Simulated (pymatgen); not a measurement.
# How thermal motion changes the powder pattern of InMo₆Se₈

InMo₆Se₈ (space group R3̄, No. 148), a = 9.688 Å and c = 12.162 Å (computed by DFT). The lines were computed for X-rays of 0.6199 Å by kinematic theory, once with the atoms at rest and then with B factors that average 0.48 Å², 0.97 Å² and 1.93 Å². Each pattern is scaled to its strongest line; the right panel compares each line with its height for atoms at rest, relative to the line at the lowest angle.

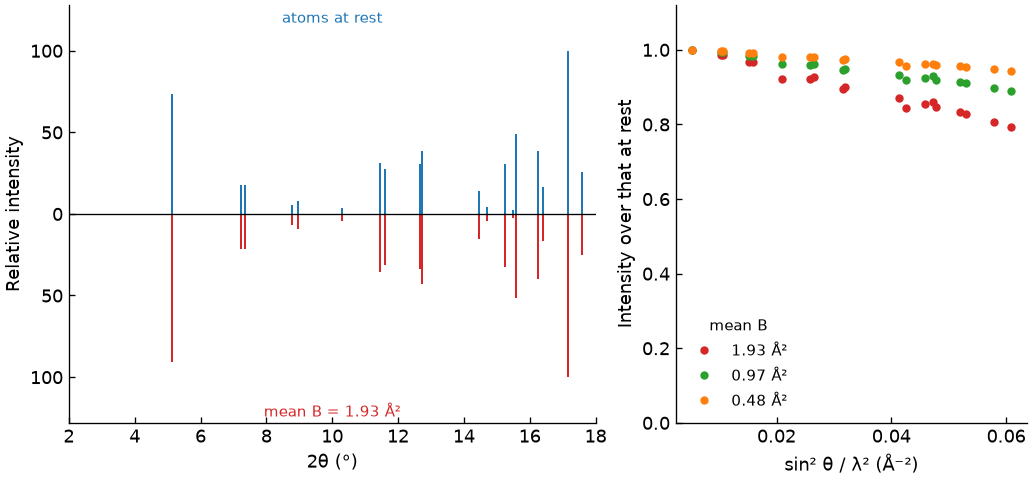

Thermal motion leaves every line where it is and weakens it by exp(−2B sin² θ/λ²), the more the higher the angle. (006) at 17.59°, the line at the highest angle that all runs share, keeps 79 % of its intensity when B averages 1.93 Å², measured against (101) at 5.14°. The formula with that mean B gives 81 %. The run says nothing on whether this crystal structure is the stable one.

What the underlying runs cost (pymatgen, X-ray powder pattern, InMo6Se8): 4 runs, 1.4 to 1.5 s each, on 1 thread of Arm Neoverse V1, shared host.
